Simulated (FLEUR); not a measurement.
# Magnetic state of CeAg from several starts, part 2 of 3

A self-consistent run ends on one state, which hangs on the start. Several orders of CeAg are started in FLEUR and their energies compared.

FLEUR MaX-R8.1; PBE with U = 6 eV on Ce f; all-electron FLAPW, Dirac cores, scalar-relativistic bands.

So far, largest spin moment in the muffin-tin sphere (μB): step 2 (start 1: ferro +) 1.00.

### 3. Start 2: antiferro q=(0,1/2,1/2) +-

An opposed order shows whether neighbours prefer unlike signs.

This order needs a doubled cell of 4 atoms. The mesh is halved along the doubled vector, so that both cells sample the same points. The k list default-1 (kpts.xml, not shown) is a Γ-centred 6×3×6 mesh.

inp.xml reads:

```
<?xml version="1.0" encoding="UTF-8" standalone="no"?>
<fleurInput fleurInputVersion="0.39">
   <comment>
      CeAg
   </comment>
   <calculationSetup>
      <cutoffs Kmax="3.6" Gmax="10.8" GmaxXC="10.8" numbands="0"/>
      <scfLoop itmax="130" minDistance="0.0001" maxIterBroyd="15" imix="Anderson" alpha="0.05" precondParam="0.0" spinf="2.0" sdNocoIR="T"/>
      <coreElectrons ctail="T" frcor="F" kcrel="0" coretail_lmax="0"/>
      <xcFunctional name="pbe" relativisticCorrections="F"/>
      <magnetism jspins="2"/>
      <soc l_soc="F" theta="0.0" phi="0.0" spav="F"/>
      <expertModes spex="0" secvar="F"/>
      <geometryOptimization l_f="F" forcealpha="1.0" forcemix="BFGS" epsdisp="0.00001" epsforce="0.00001"/>
      <ldaU l_linMix="F" mixParam="0.05" spinf="1.0"/>
   </calculationSetup>
   <cell>
      <bzIntegration valenceElectrons="58.0" mode="hist" fermiSmearingEnergy="0.00183747">
         <kPointListSelection listName="default-1"/>
         <xi:include xmlns:xi="http://www.w3.org/2001/XInclude" href="kpts.xml"> </xi:include>
      </bzIntegration>
      <xi:include xmlns:xi="http://www.w3.org/2001/XInclude" href="sym.xml"> </xi:include>
      <bulkLattice scale="1.0">
         <bravaisMatrix>
            <row-1>    7.0656859798793992     0.0000000000000000     0.0000000000000000</row-1>
            <row-2>    0.0000000000000000    14.1313719597587983     0.0000000000000000</row-2>
            <row-3>    0.0000000000000000     7.0656859798793992     7.2017462608505998</row-3>
         </bravaisMatrix>
      </bulkLattice>
   </cell>
   <atomSpecies>
      <species name="Cerium (Ce1.001" element="Ce" atomicNumber="58">
         <mtSphere radius="2.8" gridPoints="925" logIncrement="0.014"/>
         <atomicCutoffs lmax="10" lnonsphr="8"/>
         <electronConfig flipSpins="F">
            <coreConfig>(1s1/2) (2s1/2) (2p1/2) (2p3/2) (3s1/2) (3p1/2) (3p3/2) (4s1/2) (3d3/2) (3d5/2) (4p1/2) (4p3/2) (4d3/2) (4d5/2)</coreConfig>
            <valenceConfig>(5s1/2) (5p1/2) (5p3/2) (6s1/2) (5d3/2) (5d5/2) (4f5/2) (4f7/2)</valenceConfig>
            <stateOccupation state="(5d3/2)" spinUp="0.2" spinDown="0.2"/>
            <stateOccupation state="(5d5/2)" spinUp="0.3005" spinDown="0.2995"/>
            <stateOccupation state="(4f5/2)" spinUp="0.4285714285714" spinDown="0.0"/>
            <stateOccupation state="(4f7/2)" spinUp="0.5714285714286" spinDown="0.0"/>
         </electronConfig>
         <energyParameters s="6" p="6" d="5" f="4"/>
         <ldaU l="3" U="6.0" J="0.0" l_amf="F"/>
         <lo type="SCLO" l="0" n="5" eDeriv="0"/>
         <lo type="SCLO" l="1" n="5" eDeriv="0"/>
      </species>
      <species name="Cerium (Ce-1.001" element="Ce" atomicNumber="58">
         <mtSphere radius="2.8" gridPoints="925" logIncrement="0.014"/>
         <atomicCutoffs lmax="10" lnonsphr="8"/>
         <electronConfig flipSpins="F">
            <coreConfig>(1s1/2) (2s1/2) (2p1/2) (2p3/2) (3s1/2) (3p1/2) (3p3/2) (4s1/2) (3d3/2) (3d5/2) (4p1/2) (4p3/2) (4d3/2) (4d5/2)</coreConfig>
            <valenceConfig>(5s1/2) (5p1/2) (5p3/2) (6s1/2) (5d3/2) (5d5/2) (4f5/2) (4f7/2)</valenceConfig>
            <stateOccupation state="(5d3/2)" spinUp="0.2" spinDown="0.2"/>
            <stateOccupation state="(5d5/2)" spinUp="0.2995" spinDown="0.3005"/>
            <stateOccupation state="(4f5/2)" spinUp="0.0" spinDown="0.4285714285714"/>
            <stateOccupation state="(4f7/2)" spinUp="0.0" spinDown="0.5714285714286"/>
         </electronConfig>
         <energyParameters s="6" p="6" d="5" f="4"/>
         <ldaU l="3" U="6.0" J="0.0" l_amf="F"/>
         <lo type="SCLO" l="0" n="5" eDeriv="0"/>
         <lo type="SCLO" l="1" n="5" eDeriv="0"/>
      </species>
      <species name="Silver (Ag)" element="Ag" atomicNumber="47">
         <mtSphere radius="2.8" gridPoints="925" logIncrement="0.014"/>
         <atomicCutoffs lmax="10" lnonsphr="8"/>
         <electronConfig flipSpins="F">
            <coreConfig>(1s1/2) (2s1/2) (2p1/2) (2p3/2) (3s1/2) (3p1/2) (3p3/2) (4s1/2) (3d3/2) (3d5/2)</coreConfig>
            <valenceConfig>(4p1/2) (4p3/2) (5s1/2) (4d3/2) (4d5/2)</valenceConfig>
            <stateOccupation state="(5s1/2)" spinUp="0.500000" spinDown="0.500000"/>
         </electronConfig>
         <energyParameters s="5" p="5" d="4" f="4"/>
         <lo type="SCLO" l="1" n="4" eDeriv="0"/>
      </species>
   </atomSpecies>
   <atomGroups>
      <atomGroup species="Cerium (Ce1.001">
         <relPos label="                   1">1.000/2.000 .0000000000 1.000/2.000</relPos>
         <force calculate="T" relaxXYZ="TTT"/>
      </atomGroup>
      <atomGroup species="Cerium (Ce-1.001">
         <relPos label="                   2">1.000/2.000 1.000/2.000 1.000/2.000</relPos>
         <force calculate="T" relaxXYZ="TTT"/>
      </atomGroup>
      <atomGroup species="Silver (Ag)">
         <relPos label="                   3">.0000000000 .0000000000 .0000000000</relPos>
         <relPos label="                   4">.0000000000 1.000/2.000 .0000000000</relPos>
         <force calculate="T" relaxXYZ="TTT"/>
      </atomGroup>
   </atomGroups>
   <output dos="F" band="F" slice="F">
      <bandDOS minEnergy="-.5*Htr" maxEnergy="0.5*Htr" sigma="0.015" storeEVData="T"/>
      <plotting iplot="0" polar="F">
         <plot TwoD="T" vec1="  1.0  0.0  0.0" vec2="  0.0  1.0  0.0" vec3="  0.0  0.0  1.0" zero="  0.0  0.0  0.0" file="plot"/>
      </plotting>
      <moessbauerParams electricFieldGradient="F" isomerShift="F" coreHyperfine="F" valenceHyperfine="F"/>
   </output>
</fleurInput>
```

crystal.txt reads:

```
CeAg
&input film=F cartesian=F /
3.73900000000  0.00000000000  0.00000000000
0.00000000000  7.47800000000  0.00000000000
0.00000000000  3.73900000000  3.81100000000
1.8897261246
1.0 1.0 1.0

4
58 0.50000000000  0.00000000000  0.50000000000 : 1.001
58 0.50000000000  0.50000000000  0.50000000000 : -1.001
47 0.00000000000  0.00000000000  0.00000000000
47 0.00000000000  0.50000000000  0.00000000000

&kpt div1=6 div2=3 div3=6 gamma=T /
```

Launch:

```
$ OMP_NUM_THREADS=1 inpgen -f crystal.txt > inpgen.log  # inp.xml is then edited as shown
$ OMP_NUM_THREADS=1 mpirun -n 4 fleur_MPI > fleur.log
```

The log of the run:

```text
[banner, memory and clock lines left out]
Welcome to FLEUR        (www.flapw.de)
      MaX-Release 8.1          (www.max-centre.eu)

 ========== k-point set info ==========
 Selected k-point list: default-1
 k-point list type: mesh
 6 x 3 x 6
 Number of k points: 32

 ------------Calculation Setup---------------------------
 Number of PE/node        :            4
 Number of OMP-threads    :            1
 k-points in parallel     :            4
 pe's per k-point         :            1
 No of k-point loops      :            8
 Eigenvalue solver        :       lapack
 Number of basis functions:          608
 Approximate size of matrices (H+S) per k-point:         0.006 GB
 Iteration:     1   Distance:      20.39121748 me/bohr^3
 Iteration:     2   Distance:      18.53184589 me/bohr^3
 Iteration:     3   Distance:      11.61844953 me/bohr^3
 Iteration:     4   Distance:       9.30321224 me/bohr^3
 Iteration:     5   Distance:       1.23277808 me/bohr^3
 Iteration:     6   Distance:       0.73100710 me/bohr^3
 Iteration:     7   Distance:       0.53987208 me/bohr^3
 Iteration:     8   Distance:       0.06526400 me/bohr^3
 Iteration:     9   Distance:       0.06222760 me/bohr^3
 Iteration:    10   Distance:       0.01761817 me/bohr^3
 Iteration:    11   Distance:       0.01285847 me/bohr^3
 Iteration:    12   Distance:       0.00890434 me/bohr^3
 Iteration:    13   Distance:       0.00622134 me/bohr^3
 Iteration:    14   Distance:       0.00675401 me/bohr^3
 Iteration:    15   Distance:       0.00543218 me/bohr^3
 Iteration:    16   Distance:       0.00438250 me/bohr^3
 Iteration:    17   Distance:       0.00281742 me/bohr^3
 Iteration:    18   Distance:       0.00204726 me/bohr^3
 Iteration:    19   Distance:       0.00161461 me/bohr^3
 Iteration:    20   Distance:       0.00110139 me/bohr^3
 Iteration:    21   Distance:       0.00116098 me/bohr^3
 Iteration:    22   Distance:       0.00073587 me/bohr^3
 Iteration:    23   Distance:       0.00020115 me/bohr^3
 Iteration:    24   Distance:       0.00016198 me/bohr^3
 Iteration:    25   Distance:       0.00005581 me/bohr^3

 ********************************************************************
 Run finished successfully
 Stop message:
   all done
 ********************************************************************

--- out.xml (last complete iteration) ---
<iteration numberForCurrentRun="   25" overallNumber="   25">
         [... left out ...]
         <bandgap value="0.0963019545" units="eV"/>
         <sumValenceSingleParticleEnergies value="-22.5587911927" units="Htr"/>
         <FermiEnergy value="0.3313099946" units="Htr"/>
         <valenceDensity>
            <mtCharges spin="1">
               <mtCharge atomType="1" total="5.3324833" s="1.0561416" p="2.8552255" d="0.4226969" f="0.9964885"/>
               <mtCharge atomType="2" total="4.2897037" s="1.0529462" p="2.8469001" d="0.3649075" f="0.0230802"/>
               <mtCharge atomType="3" total="8.2300243" s="0.3687662" p="3.1926786" d="4.6616168" f="0.0052183"/>
            </mtCharges>
            <mtCharges spin="2">
               <mtCharge atomType="1" total="4.2897036" s="1.0529462" p="2.8469000" d="0.3649074" f="0.0230802"/>
               <mtCharge atomType="2" total="5.3324831" s="1.0561415" p="2.8552256" d="0.4226967" f="0.9964886"/>
               <mtCharge atomType="3" total="8.2300243" s="0.3687662" p="3.1926786" d="4.6616168" f="0.0052183"/>
            </mtCharges>
            <spinDependentCharge spin="1" total="29.0000003" interstitial="2.9177647" mtSpheres="26.0822356"/>
            <spinDependentCharge spin="2" total="28.9999997" interstitial="2.9177644" mtSpheres="26.0822353"/>
            <totalCharge value="58.0000000000"/>
         </valenceDensity>
         [... left out ...]
         <magneticMomentsInMTSpheres units="muBohr">
            <globalMagMoment atomType="1" vec="0.00000   0.00000   1.04278"/>
            <localMagMoment atomType="1" vec="0.00000   0.00000   1.04278"/>
            <globalMagMoment atomType="2" vec="0.00000   0.00000  -1.04278"/>
            <localMagMoment atomType="2" vec="0.00000   0.00000  -1.04278"/>
            <globalMagMoment atomType="3" vec="0.00000   0.00000   0.00000"/>
            <localMagMoment atomType="3" vec="0.00000   0.00000   0.00000"/>
         </magneticMomentsInMTSpheres>
         [... left out ...]
         <totalEnergy value="   -28365.3363457918" units="Htr">
            <sumOfEigenvalues value="   -17303.2994902303">
               <coreElectrons value="-17280.7406990377"/>
               <valenceElectrons value="-22.5587911927"/>
            </sumOfEigenvalues>
            <densityCoulombPotentialIntegral value="-46515.0392474245"/>
            <densityEffectivePotentialIntegral value="-47454.4313417564"/>
            <chargeDenXCDenIntegral value="-719.5873637664"/>
            <FockExchangeEnergyValence value="0.0000000000"/>
            <FockExchangeEnergyCore value="0.0000000000"/>
         [... left out ...]
            <dftUCorrection value="-0.2098965661"/>
            <tkbTimesEntropy value="0.0008764889"/>
            <freeEnergy value="-28365.3372222807"/>
            <extrapolationTo0K value="-28365.3367840363"/>
         </totalEnergy>
         [... left out ...]
         <ldaUDensityMatrixConvergence>
            <distance spin="1" distance="0.000001"/>
            <distance spin="2" distance="0.000001"/>
         </ldaUDensityMatrixConvergence>
         <densityConvergence units="me/bohr^3">
            <chargeDensity spin="1" distance="0.0000327666"/>
            <chargeDensity spin="2" distance="0.0000327552"/>
            <overallChargeDensity distance="0.0000558129"/>
            <spinDensity distance="0.0000343223"/>
         </densityConvergence>
      </iteration>
```

Wall time 91 s (4 MPI ranks of Intel Xeon Platinum 8488C (Sapphire Rapids), shared host); peak memory 0.46 GiB; 6.1 min of CPU time.

Spin moment in the muffin-tin sphere by atom:

```
atom  spin moment in the muffin-tin sphere (μB)
 Ce1                                       1.04
 Ce2                                      -1.04
 Ag3                                       0.00
 Ag4                                       0.00
```

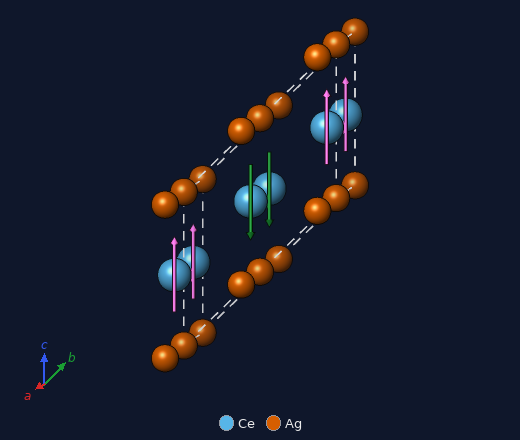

Spin moment in the muffin-tin sphere as arrows, the longest 1.04 μB. Up and down stand for the sign. Arrows give size and sign along the axis of quantisation, drawn up and down the page. The two directions have two colours. 2×1×1 cells are drawn. Some periodic images of atoms are drawn too.

This step gave:

```yaml
free_energy: -771860.1472 eV
program_s_band_gap_on_this_mesh_in_a_metal_only_a_level_spacing: 0.09630 eV
magnetization: 0 μB
final_state: antiferromagnetic
```

It lies 2.35 meV a seeded atom under the first start, and its largest moment is 1.04 μB against 1.00 μB.

### 4. Order 3, typed as antiferro q=(1/2,1/2,1/2) +-

Another pattern of signs weighs the neighbour shells otherwise.

This order needs a doubled cell of 4 atoms. The mesh is halved along the doubled vector, so that both cells sample the same points. The k list default-1 (kpts.xml, not shown) is a Γ-centred 3×6×6 mesh.

Changes to inp.xml since step 3:

```diff
@@ -24,5 +24,5 @@
          <bravaisMatrix>
-            <row-1>    7.0656859798793992     0.0000000000000000     0.0000000000000000</row-1>
-            <row-2>    0.0000000000000000    14.1313719597587983     0.0000000000000000</row-2>
-            <row-3>    0.0000000000000000     7.0656859798793992     7.2017462608505998</row-3>
+            <row-1>   14.1313719597587983     0.0000000000000000     0.0000000000000000</row-1>
+            <row-2>    7.0656859798793992     7.0656859798793992     0.0000000000000000</row-2>
+            <row-3>    7.0656859798793992     0.0000000000000000     7.2017462608505998</row-3>
          </bravaisMatrix>
@@ -77,3 +77,3 @@
       <atomGroup species="Cerium (Ce1.001">
-         <relPos label="                   1">1.000/2.000 .0000000000 1.000/2.000</relPos>
+         <relPos label="                   1">1.000/2.000 1.000/2.000 1.000/2.000</relPos>
          <force calculate="T" relaxXYZ="TTT"/>
@@ -81,3 +81,3 @@
       <atomGroup species="Cerium (Ce-1.001">
-         <relPos label="                   2">1.000/2.000 1.000/2.000 1.000/2.000</relPos>
+         <relPos label="                   2">.0000000000 1.000/2.000 1.000/2.000</relPos>
          <force calculate="T" relaxXYZ="TTT"/>
@@ -85,4 +85,4 @@
       <atomGroup species="Silver (Ag)">
-         <relPos label="                   3">.0000000000 .0000000000 .0000000000</relPos>
-         <relPos label="                   4">.0000000000 1.000/2.000 .0000000000</relPos>
+         <relPos label="                   3">-1.000/4.000 .0000000000 .0000000000</relPos>
+         <relPos label="                   4">1.000/4.000 .0000000000 .0000000000</relPos>
          <force calculate="T" relaxXYZ="TTT"/>
```

crystal.txt reads:

```
CeAg
&input film=F cartesian=F /
7.47800000000  0.00000000000  0.00000000000
3.73900000000  3.73900000000  0.00000000000
3.73900000000  0.00000000000  3.81100000000
1.8897261246
1.0 1.0 1.0

4
58 0.75000000000  0.50000000000  0.50000000000 : 1.001
58 0.25000000000  0.50000000000  0.50000000000 : -1.001
47 0.00000000000  0.00000000000  0.00000000000
47 0.50000000000  0.00000000000  0.00000000000

&kpt div1=3 div2=6 div3=6 gamma=T /
```

The log of the run:

```text
[banner, memory and clock lines left out]
Welcome to FLEUR        (www.flapw.de)
      MaX-Release 8.1          (www.max-centre.eu)

 ========== k-point set info ==========
 Selected k-point list: default-1
 k-point list type: mesh
 3 x 6 x 6
 Number of k points: 32

 [... set-up left out ...]
 Iteration:     1   Distance:      20.39091816 me/bohr^3
 Iteration:     2   Distance:      18.53180832 me/bohr^3
 Iteration:     3   Distance:      11.61709822 me/bohr^3
 Iteration:     4   Distance:       9.30578886 me/bohr^3
 Iteration:     5   Distance:       1.23464227 me/bohr^3
[...]
[... left out ...]
            <freeEnergy value="-28365.3371446818"/>
            <extrapolationTo0K value="-28365.3367260783"/>
         </totalEnergy>
         [... left out ...]
         <ldaUDensityMatrixConvergence>
            <distance spin="1" distance="0.000000"/>
            <distance spin="2" distance="0.000000"/>
         </ldaUDensityMatrixConvergence>
         <densityConvergence units="me/bohr^3">
            <chargeDensity spin="1" distance="0.0000239666"/>
            <chargeDensity spin="2" distance="0.0000235119"/>
            <overallChargeDensity distance="0.0000335878"/>
            <spinDensity distance="0.0000335599"/>
         </densityConvergence>
      </iteration>
```

The job ended after 66 s (4 MPI ranks; peak memory 0.45 GiB; 4.4 min of CPU time).

Spin moment in the muffin-tin sphere by atom:

```
atom  spin moment in the muffin-tin sphere (μB)
 Ce1                                       1.01
 Ce2                                      -1.01
 Ag3                                       0.00
 Ag4                                       0.00
```

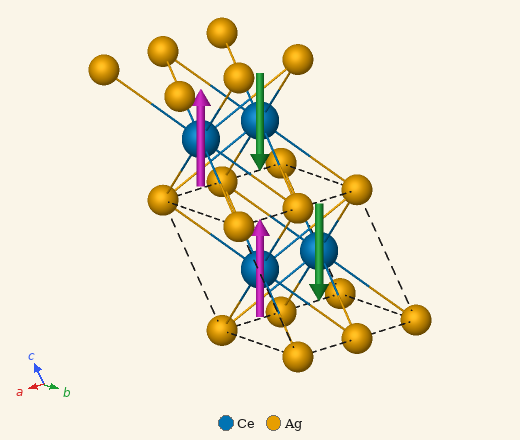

Spin moment in the muffin-tin sphere as arrows, the longest 1.01 μB. Up and down stand for the sign. Arrows give size and sign along the axis of quantisation, drawn up and down the page. The two directions have two colours. Bonds to atoms that aren't drawn are left out. 1×1×2 cells are drawn. Some periodic images of atoms are drawn too.

This step gave:

* free energy: -771860.1450 eV
* program's band gap on this mesh (in a metal only a level spacing): 0.09284 eV
* magnetization: 0 μB
* final state: antiferromagnetic

It lies 1.30 meV a seeded atom under the first start, and its largest moment is 1.01 μB against 1.00 μB.

### 5. The states side by side

Free energies are divided by the number of seeded atoms, so that cells of unlike size compare. Wavevectors q in the names are fractions of the primitive cell's reciprocal vectors.

Orders:

```
                       start        final state  typed order kept  energy over the lowest (meV a seeded atom)  largest sphere moment (μB)  net moment (μB a primitive cell)  mesh matched  CPU time (s)
                     ferro +      ferromagnetic               yes                                       2.353                       1.004                             1.034           yes         105.8
  antiferro q=(0,1/2,1/2) +-  antiferromagnetic               yes                                           0                       1.043                                 0           yes           363
antiferro q=(1/2,1/2,1/2) +-  antiferromagnetic               yes                                       1.056                       1.015                                 0           yes         261.3
```

[end of part 2 of 3]

[Logs and program files are shortened in this print: banners, set-up blocks, solver, clock and traceback lines can be left out without a mark of their own.]

[Logs are printed without paths, hosts, clocks, repeated set-up lines and the standing remarks that a program may print on its own settings, such as how far it seeks lower states.]

[Hosts, paths, dates, database ids (printed as entryN), source tags and the programs' standing remarks are cut or masked in the printed files.]

[Where a cell is said to come from a database of computed structures, the database is the Materials Project.]
